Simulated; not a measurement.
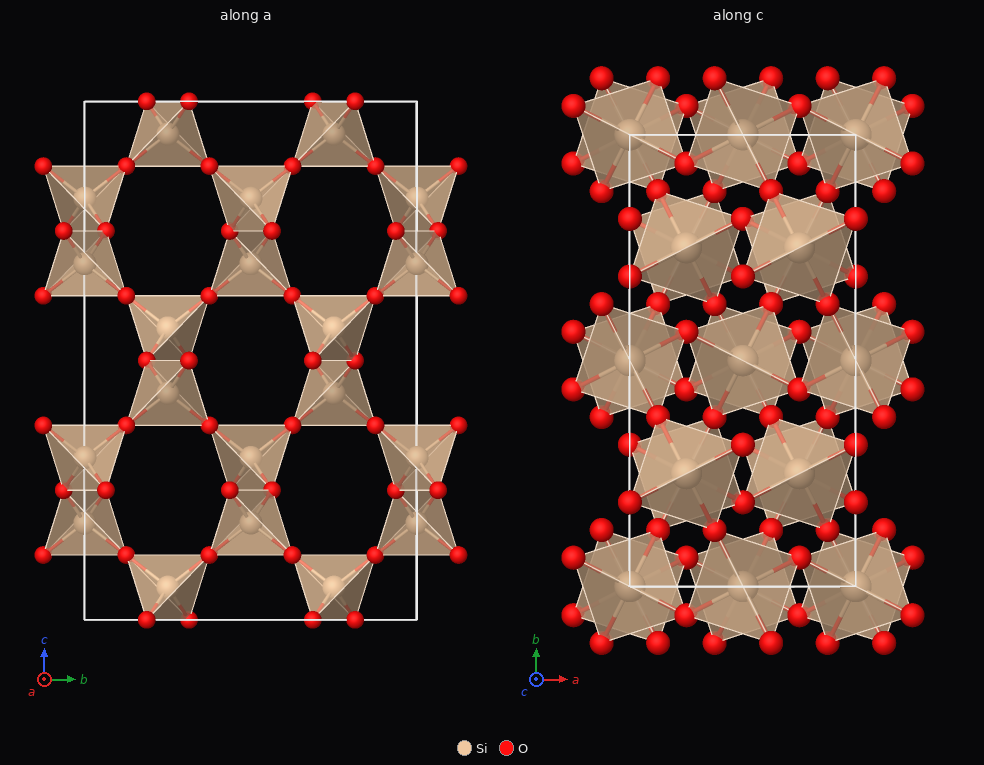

Polyhedral representation of a periodic structure, projected along the a axis and along the c axis. The frame is the conventional unit cell; atoms at its boundary are shown with their periodic copies. Some neighbours outside the box are added.

SiO2, space group Fddd (No. 70), a = 4.72 Å, b = 9.43 Å, c = 14.73 Å, α = 90.00°, β = 90.00°, γ = 90.00°.

Method used: DFT r2SCAN, scalar-relativistic, plane waves, PAW. It ran with E_cut = 500 eV, k-points about 0.26 Å⁻¹ apart, Gaussian smearing of 0.02 eV, no spin polarisation.

### What is the band gap, if any?

An insulator at this level, with a gap of 6.40 eV on the k-mesh (the true edges may lie between mesh points, so the gap can be somewhat smaller).

The structure was taken from a structure listed in the Materials Project. The atoms were relaxed in a fixed cell with DFT r2SCAN, scalar-relativistic, plane waves, PAW.

Timing: the r2SCAN relaxation behind this (12 atoms in its input) took 89 s of wall time on 2 threads of Arm Neoverse V1, with a peak memory of 1.3 GiB. The host was shared, so the time is rough. The program was a development build.
